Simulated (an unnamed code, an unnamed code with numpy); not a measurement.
# NaHF2: photoexcited carriers and the lattice, part 2 of 2

What does a dense electron–hole plasma do to the lattice of NaHF2? The cell was relaxed beforehand at this level; its volume lies 0.1 % over that of the starting entry.

unnamed code; DFT PBEsol, scalar-relativistic, plane waves, PAW.

So far. Step 3 (Self-consistent run, excited electrons 0 e/cell): At this level the gap is 6.90 eV on the k-mesh of the self-consistent run, which can miss the band edges. The relaxed cell has a = 3.479, c = 13.730 Å (conventional setting).

### Step 4. Phonons, excited electrons 0 e/cell

The force constants come from forces on displaced atoms.

input.yaml

```yaml
crystal:
  lattice:
    - [1.7393253715, 1.0041998051, 4.576678063]
    - [-1.7393253715, 1.0041998051, 4.576678063]
    - [0.0, -2.0084001092, 4.5766779535]
  atoms:
    - { symbol: Na, position: [1.0, 0.0, 0.0] }
    - { symbol: H, position: [0.5, 0.5, 0.5] }
    - { symbol: F, position: [0.416820858, 0.416820858, 0.416820858] }
    - { symbol: F, position: [0.583179142, 0.583179142, 0.583179142] }
kpoints:
  mp_grid: { grid: [12, 12, 12] }
hamiltonian:
  xc: pbesol
scf:
  occupations: { method: fermi_dirac, width: 0.026 }
  n_extra_bands: 10
output:
  eigenvalues: true
phonons:
  method: fd
  supercell: [1, 1, 1]
```

On the command line:

```sh
$ dft run input.yaml --threads 4 --pin off --max-ram 8192MiB --backend cpu --events-out ev --progress --plain --runs-dir out
```

Numbers of over 12 decimals in the logs are rounded to 6 here.

Output:

```text
[...]
Crystal: 4 atoms, lattice volume = 47.963 Å³
Basis set: ecut = 420 eV, 957 PW (Γ), exchange–correlation on 72×72×72 points (8 copies of the dense FFT grid, shifted against one another)
Bands: 22, of which v1, the nominal top of the filled ones, is band 12 counted from 1 (11 counted from 0)
Symmetry: 12 space group operations
k-points: 189 of 1728
[...]
SCF iter   1: F=—  HF=-3095.913619 eV  |F-HF|=—  |Δ(HF+E_count)|=         —  Δρ=9.47e-3  dr2=2.32e-2  ethr=1.77e-3  ⟨swp⟩=6.0  Hψ=19334  notcnv=0  defer=168
[...]
SCF iter   7: F=-3095.906969 eV  HF=-3095.906969 eV  |F-HF|=4.55e-13  |Δ(HF+E_count)|=  8.77e-10  Δρ=2.93e-7  dr2=3.61e-11  ethr=1.00e-12  ⟨swp⟩=8.8  Hψ=16282  notcnv=0
SCF 1 converged in 7 iterations: F = -3095.906969 eV  dr2 = 3.61e-11
[...]
Symmetry: 2 space group operations
k-points: 476 of 1728 (time reversal used)
[...]
SCF iter   1: F=—  HF=-3095.906985 eV  |F-HF|=—  |Δ(HF+E_count)|=         —  Δρ=4.59e-4  dr2=5.89e-5  ethr=1.30e-7  ⟨swp⟩=2.2  Hψ=42931  notcnv=0  defer=1339
eigensolver tolerance schedule calibrated: the retry pair's looser diagonalisation under-reported the residual by θ = 0.47 (0.11/decade); ethr = c·dr2/N_el runs at the constant in force after the calibration composes with the one it found (an armed cap, an earlier calibration), c = 8.6e-2
[...]
SCF iter   2: F=—  HF=-3095.906963 eV  |F-HF|=—  |Δ(HF+E_count)|=   2.13e-5  Δρ=1.98e-4  dr2=9.99e-6  ethr=1.30e-7  ⟨swp⟩=2.0  Hψ=10516  notcnv=0  defer=1339
[...]
SCF iter   8: F=-3095.906961 eV  HF=-3095.906961 eV  |F-HF|=4.55e-13  |Δ(HF+E_count)|=  2.73e-12  Δρ=2.55e-8  dr2=1.38e-13  ethr=1.00e-12  ⟨swp⟩=5.0  Hψ=30519  notcnv=0
SCF 2 converged in 8 iterations: F = -3095.906961 eV  dr2 = 1.38e-13
[...]
SCF iter   6: F=-3095.906949 eV  HF=-3095.906949 eV  |F-HF|=1.36e-12  |Δ(HF+E_count)|=  1.74e-10  Δρ=9.25e-8  dr2=1.49e-12  ethr=1.00e-12  ⟨swp⟩=4.3  Hψ=39407  notcnv=0
SCF 3 converged in 6 iterations: F = -3095.906949 eV  dr2 = 1.49e-12
[...]
SCF iter   7: F=-3095.906946 eV  HF=-3095.906946 eV  |F-HF|=1.82e-12  |Δ(HF+E_count)|=  1.86e-11  Δρ=1.60e-7  dr2=4.76e-12  ethr=1.00e-12  ⟨swp⟩=4.0  Hψ=39392  notcnv=0
SCF 4 converged in 7 iterations: F = -3095.906946 eV  dr2 = 4.76e-12
[...]
SCF iter   4: F=-3095.906947 eV  HF=-3095.906947 eV  |F-HF|=2.73e-12  |Δ(HF+E_count)|=  5.14e-11  Δρ=1.66e-7  dr2=5.11e-12  ethr=1.00e-12  ⟨swp⟩=4.1  Hψ=36530  notcnv=0
SCF 5 converged in 4 iterations: F = -3095.906947 eV  dr2 = 5.11e-12
SCF converged after 7 iterations
Free energy (F): -3095.906969 eV
[...]
Internal energy: -3095.906969 eV  (E = F + TS)
E sigma→0 (E₀):  -3095.906969 eV
Fermi energy:    1.724136 eV
[...]
--- Forces (eV/Å), atoms counted from 1 ---
  atom   1  Na     0.00000000     0.00000000    -0.00000000
  atom   2  H      0.00000000     0.00000000     0.00000000
  atom   3  F     -0.00000000    -0.00000000     0.00023070
  atom   4  F      0.00000000     0.00000000    -0.00023070
  max |Σ_I F_I| component: 2.33e-30 eV/Å
--- Band table (eV; the first three rows and the last of 189) ---
  k-point 0: bands = [... 8 lower, -2.2740, -2.0132, -2.0132, -1.9373, 5.1272, 11.4429, 12.6865, 15.6686, ... 6 higher]
  k-point 1: bands = [... 8 lower, -2.2847, -2.0688, -2.0193, -1.9121, 5.3162, 11.4952, 12.7656, 15.5852, ... 6 higher]
  k-point 2: bands = [... 8 lower, -2.3143, -2.1519, -2.0361, -1.9115, 5.8433, 11.6250, 12.9962, 14.8324, ... 6 higher]
  k-point 188: bands = [... 8 lower, -2.4917, -2.4917, -1.7750, -1.7750, 6.8940, 8.0258, 14.4470, 17.3930, ... 6 higher]
--- Phonons: 4 displaced members + reference (amplitude 0.0025 Å, Σ member SCF iterations 25) ---
  symmetry images taken by strict's conditions (phonons.symmetry_images: auto; settled by no image being taken that strict refuses)
  ASR residual: 9.373e-4 → 0.000e0 eV/Å²; symmetrization residual: 4.493e-4 eV/Å²
  largest component of a force at the reference: 2.3e-4 eV/Å
  ASR residual per site (eV/Å²): 1.28e-4 9.37e-4 3.51e-4 3.51e-4
  Γ frequencies (cm⁻¹): 0.00 0.00 0.00 151.24 151.24 202.69 219.15 219.15 652.15 1172.84 1172.84 1632.73
  density of states and harmonic sums: on the 21×21×21 q-mesh, interpolated from the force constants of a 1×1×1 supercell (no non-analytic term)
  largest difference from the sums on the solved wave vectors: F 5.28e-1 eV, S 7.87e-4 and C_V 2.58e-4 eV/K
  zero-point energy: 0.360586 eV/cell   skipped modes (ω ≤ 0): 3   left out of the sums: 2.70e-5 of the cell's modes: C_V's classical limit lies that fraction below 3 k_B per atom; for a crystal, a wire or a layer, F and S can be off by more, and a phonons.interpolated_qmesh denser along its periods is the remedy for the sampling
```

It took 26 s on 4 threads of Arm Neoverse V2, shared host; peak memory 0.82 GiB; 99 s of CPU time.

Numbers from this step:

* point group: -3m

### Step 5. Self-consistent run, excited carriers

input.yaml, as its differences from that of step 4:

```diff
@@ -15,8 +15,8 @@
 scf:
-  occupations: { method: fermi_dirac, width: 0.026 }
+  occupations: { method: fermi_dirac, width: 0.026, conduction_electrons: 0.08 }
   n_extra_bands: 10
 output:
+  forces: true
+  stress: true
   eigenvalues: true
-phonons:
-  method: fd
-  supercell: [1, 1, 1]
+  populations: true
```

Output:

```text
[...]
Crystal: 4 atoms, lattice volume = 47.963 Å³
Basis set: ecut = 420 eV, 957 PW (Γ), FFT grids on a1−a3, a2−a3, a3, exchange–correlation on 48×48×72 points (8 copies of the dense FFT grid, shifted against one another)
Bands: 23, of which v1, the nominal top of the filled ones, is band 12 counted from 1 (11 counted from 0)
Symmetry: 12 space group operations
[...]
k-point 2: bands = [... 8 lower, -2.4795, -2.3176, -2.2047, -2.0777, 5.7008, 11.5069, 12.8554, 14.7052, ... 7 higher]
  k-point 188: bands = [... 8 lower, -2.6552, -2.6552, -1.9470, -1.9470, 6.7219, 7.9238, 14.3373, 17.3033, ... 7 higher]
--- Löwdin populations: 4 sites ---
  site symbol       q [e]
     0     Na      8.2502
     1      H      0.5645
     2      F      7.5519
     3      F      7.5519
  spilling = 0.003394 (of n_electrons = 24.000000)
[key lines of the parts left out:]
SCF converged after 8 iterations
Free energy (F): -3095.316996 eV
Fermi energy:    1.873328 (holes -1.969671, electrons 5.716326) eV
P = ⅓ Tr σ = 1.0118 GPa (10.118 kbar)
```

Wall time 2.4 s (4 threads); peak memory 0.42 GiB.

### Step 6. Phonons, excited electrons 0.08 e/cell

input.yaml, as its differences from that of step 5:

```diff
@@ -18,5 +18,5 @@
 output:
-  forces: true
-  stress: true
   eigenvalues: true
-  populations: true
+phonons:
+  method: fd
+  supercell: [1, 1, 1]
```

Output:

```text
[...]
Crystal: 4 atoms, lattice volume = 47.963 Å³
Basis set: ecut = 420 eV, 957 PW (Γ), exchange–correlation on 72×72×72 points (8 copies of the dense FFT grid, shifted against one another)
Bands: 23, of which v1, the nominal top of the filled ones, is band 12 counted from 1 (11 counted from 0)
Symmetry: 12 space group operations
k-points: 189 of 1728
[...]
k-point 2: bands = [... 8 lower, -2.4797, -2.3178, -2.2050, -2.0779, 5.7007, 11.5068, 12.8553, 14.7051, ... 7 higher]
  k-point 188: bands = [... 8 lower, -2.6554, -2.6554, -1.9472, -1.9472, 6.7217, 7.9237, 14.3372, 17.3033, ... 7 higher]
[...]
ASR residual: 6.108e-4 → 0.000e0 eV/Å²; symmetrization residual: 2.058e-4 eV/Å²
  largest component of a force at the reference: 3.7e-2 eV/Å
  ASR residual per site (eV/Å²): 6.11e-4 1.54e-4 3.35e-4 3.35e-4
[...]
[key lines of the parts left out:]
SCF converged after 10 iterations
Free energy (F): -3095.316996 eV
Fermi energy:    1.873166 (holes -1.969883, electrons 5.716214) eV
```

Elapsed: 28 s, on 4 threads; peak memory 0.83 GiB; 1.8 min of CPU time.

### Step 7. Self-consistent run, excited carriers

input.yaml, the sections that differ from step 6:

```yaml
scf:
  occupations: { method: fermi_dirac, width: 0.026, conduction_electrons: 0.24 }
  n_extra_bands: 10
output:
  forces: true
  stress: true
  eigenvalues: true
  populations: true
# crystal, kpoints, hamiltonian: as in step 6
# phonons: removed
```

Output:

```text
[...]
Crystal: 4 atoms, lattice volume = 47.963 Å³
Basis set: ecut = 420 eV, 957 PW (Γ), FFT grids on a1−a3, a2−a3, a3, exchange–correlation on 48×48×72 points (8 copies of the dense FFT grid, shifted against one another)
Bands: 23, of which v1, the nominal top of the filled ones, is band 12 counted from 1 (11 counted from 0)
Symmetry: 12 space group operations
[...]
k-point 2: bands = [... 8 lower, -2.8001, -2.6411, -2.5327, -2.4047, 5.4680, 11.3074, 12.6280, 14.4927, ... 7 higher]
  k-point 188: bands = [... 8 lower, -2.9727, -2.9727, -2.2813, -2.2813, 6.4579, 7.7371, 14.1341, 17.1452, ... 7 higher]
--- Löwdin populations: 4 sites ---
  site symbol       q [e]
     0     Na      8.3477
     1      H      0.5750
     2      F      7.4974
     3      F      7.4974
  spilling = 0.003436 (of n_electrons = 24.000000)
[key lines of the parts left out:]
SCF converged after 9 iterations
Free energy (F): -3094.011525 eV
Fermi energy:    1.927718 (holes -2.347776, electrons 6.203211) eV
P = ⅓ Tr σ = 3.1893 GPa (31.893 kbar)
```

Elapsed: 2.5 s, on 4 threads; peak memory 0.42 GiB; 9.4 s of CPU time.

Forces of up to 0.12 eV/Å remain, so this geometry is not at rest at this level.

### Step 8. Phonons, excited electrons 0.24 e/cell

input.yaml, as its differences from that of step 7:

```diff
@@ -18,5 +18,5 @@
 output:
-  forces: true
-  stress: true
   eigenvalues: true
-  populations: true
+phonons:
+  method: fd
+  supercell: [1, 1, 1]
```

Output:

```text
[...]
Crystal: 4 atoms, lattice volume = 47.963 Å³
Basis set: ecut = 420 eV, 957 PW (Γ), exchange–correlation on 72×72×72 points (8 copies of the dense FFT grid, shifted against one another)
Bands: 23, of which v1, the nominal top of the filled ones, is band 12 counted from 1 (11 counted from 0)
Symmetry: 12 space group operations
k-points: 189 of 1728
[...]
k-point 2: bands = [... 8 lower, -2.8001, -2.6411, -2.5327, -2.4047, 5.4680, 11.3075, 12.6280, 14.4927, ... 7 higher]
  k-point 188: bands = [... 8 lower, -2.9727, -2.9727, -2.2813, -2.2813, 6.4578, 7.7372, 14.1342, 17.1451, ... 7 higher]
[...]
ASR residual: 6.746e-4 → 0.000e0 eV/Å²; symmetrization residual: 1.982e-4 eV/Å²
  largest component of a force at the reference: 1.2e-1 eV/Å
  ASR residual per site (eV/Å²): 5.71e-5 6.75e-4 5.15e-4 5.15e-4
[...]
[key lines of the parts left out:]
SCF converged after 11 iterations
Free energy (F): -3094.011525 eV
Fermi energy:    1.927702 (holes -2.347779, electrons 6.203183) eV
```

Run time: 29 s. Hardware: 4 threads; peak memory 0.82 GiB; 1.8 min of CPU time.

### Step 9. Self-consistent run, excited carriers

input.yaml, the sections that differ from step 8:

```yaml
scf:
  occupations: { method: fermi_dirac, width: 0.026, conduction_electrons: 0.6 }
  n_extra_bands: 10
output:
  forces: true
  stress: true
  eigenvalues: true
  populations: true
# crystal, kpoints, hamiltonian: as in step 8
# phonons: removed
```

Output:

```text
[...]
Crystal: 4 atoms, lattice volume = 47.963 Å³
Basis set: ecut = 420 eV, 957 PW (Γ), FFT grids on a1−a3, a2−a3, a3, exchange–correlation on 48×48×72 points (8 copies of the dense FFT grid, shifted against one another)
Bands: 23, of which v1, the nominal top of the filled ones, is band 12 counted from 1 (11 counted from 0)
Symmetry: 12 space group operations
[...]
k-point 2: bands = [... 8 lower, -3.5148, -3.3667, -3.2645, -3.1454, 5.1253, 10.9927, 12.2808, 14.1652, ... 7 higher]
  k-point 188: bands = [... 8 lower, -3.6815, -3.6815, -3.0260, -3.0260, 6.1371, 7.3775, 13.7163, 16.8612, ... 7 higher]
--- Löwdin populations: 4 sites ---
  site symbol       q [e]
     0     Na      8.5259
     1      H      0.6227
     2      F      7.3680
     3      F      7.3680
  spilling = 0.004808 (of n_electrons = 24.000000)
[key lines of the parts left out:]
SCF converged after 10 iterations
Free energy (F): -3090.684340 eV
Fermi energy:    1.805113 (holes -3.136211, electrons 6.746437) eV
P = ⅓ Tr σ = 8.4079 GPa (84.079 kbar)
```

Elapsed: 2.6 s, on 4 threads; peak memory 0.42 GiB.

### Step 10. Phonons, excited electrons 0.6 e/cell

input.yaml, as its differences from that of step 9:

```diff
@@ -18,5 +18,5 @@
 output:
-  forces: true
-  stress: true
   eigenvalues: true
-  populations: true
+phonons:
+  method: fd
+  supercell: [1, 1, 1]
```

Output:

```text
[...]
Crystal: 4 atoms, lattice volume = 47.963 Å³
Basis set: ecut = 420 eV, 957 PW (Γ), exchange–correlation on 72×72×72 points (8 copies of the dense FFT grid, shifted against one another)
Bands: 23, of which v1, the nominal top of the filled ones, is band 12 counted from 1 (11 counted from 0)
Symmetry: 12 space group operations
k-points: 189 of 1728
[...]
k-point 2: bands = [... 8 lower, -3.5148, -3.3668, -3.2645, -3.1454, 5.1253, 10.9927, 12.2808, 14.1652, ... 7 higher]
  k-point 188: bands = [... 8 lower, -3.6815, -3.6815, -3.0260, -3.0260, 6.1371, 7.3774, 13.7164, 16.8612, ... 7 higher]
[...]
ASR residual: 2.291e-4 → 0.000e0 eV/Å²; symmetrization residual: 3.424e-4 eV/Å²
  largest component of a force at the reference: 4.0e-1 eV/Å
  ASR residual per site (eV/Å²): 1.68e-4 1.82e-4 2.29e-4 2.29e-4
[...]
[key lines of the parts left out:]
SCF converged after 12 iterations
Free energy (F): -3090.684340 eV
Fermi energy:    1.805109 (holes -3.136219, electrons 6.746437) eV
```

The job ended after 30 s (4 threads; peak memory 0.82 GiB; 1.9 min of CPU time).

### Step 11. The series

This step: DFT PBEsol, scalar-relativistic, plane waves, PAW (unnamed code with numpy post-processing).

At the cell of the ground state; adiabatic phonons, no LO-TO term. Series, by row:

| x electrons a cell held in the conduction bands (e/cell) | carriers (cm^-3) | pressure change (GPa) | gap between the band sets (eV) | Fermi level - valence top (eV) | largest force component (eV/Å) | highest Γ mode (cm⁻¹) | lowest optical Γ mode (cm⁻¹) | lowest mode off Γ (cm⁻¹) |
| --- | --- | --- | --- | --- | --- | --- | --- | --- |
| 0 | 0 | -0.001 | 6.902 | - | 2.00e-4 | 1633 | 151.2 | - |
| 0.08 | 1.67e21 | 1.007 | 6.936 | - | 0.0367 | 1237 | 145.6 | - |
| 0.24 | 5.00e21 | 3.185 | 7.046 | - | 0.1243 | 956.6 | 141.9 | - |
| 0.6 | 1.25e22 | 8.403 | 7.471 | - | 0.3981 | 940.3 | 135.1 | - |

Frequency against x electrons a cell held in the conduction bands:

| x electrons a cell held in the conduction bands (e/cell) | highest Γ mode (cm⁻¹) | lowest optical Γ mode (cm⁻¹) |
| --- | --- | --- |
| 0.000 | 1633 | 151 |
| 0.080 | 1237 | 146 |
| 0.240 | 957 | 142 |
| 0.600 | 940 | 135 |

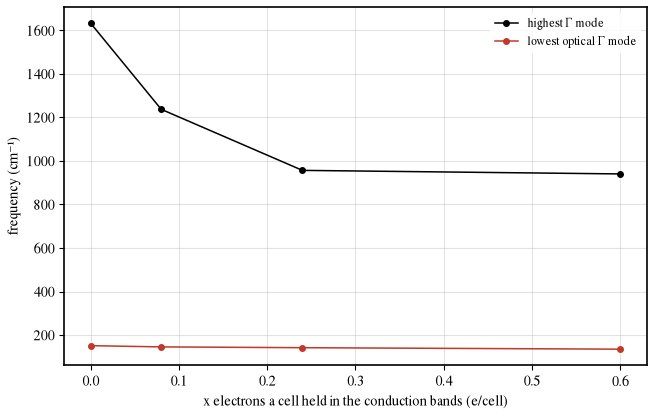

Frequency against x electrons a cell held in the conduction bands.

### Step 12. Outcome

| Quantity | Value |
| --- | --- |
| x electrons a cell held in the conduction bands (e/cell), first and last | 0 and 0.6 |
| carriers (cm^-3), first and last | 0 and 1.25e22 |
| pressure change (GPa), first and last | -0.001 and 8.403 |
| gap between the band sets (eV), first and last | 6.902 and 7.471 |
| largest force component (eV/Å), first and last | 2.00e-4 and 0.3981 |
| highest Γ mode (cm⁻¹), first and last | 1633 and 940.3 |
| lowest optical Γ mode (cm⁻¹), first and last | 151.2 and 135.1 |

With 0.6 excited electrons a cell the highest zone-centre frequency falls by 42.4 %. The highest zone-centre frequency goes from 1633 to 940 cm⁻¹ at the last point. At the last point the carriers raise the mean pressure on the clamped cell by 8.4 GPa. Frequencies are ranked by size, not followed by pattern, so where modes cross a single mode can soften far more than these figures show. In the members of the series only the zone centre was solved for the phonons. The ions stay at their ground-state places. The gap column is the Kohn–Sham value and leaves out the change in screened exchange among the carriers. Electrons and holes keep separate Fermi levels, as after a light pulse and before recombination.

[Launcher and loader lines and one remark on files are left out of these logs.]

[Logs are printed without paths, hosts, clocks, repeated set-up lines and the standing remarks that a program may print on its own settings, such as how far it seeks lower states.]

[Hosts, paths, dates, database ids (printed as entryN), source tags and the programs' standing remarks are cut or masked in the printed files.]
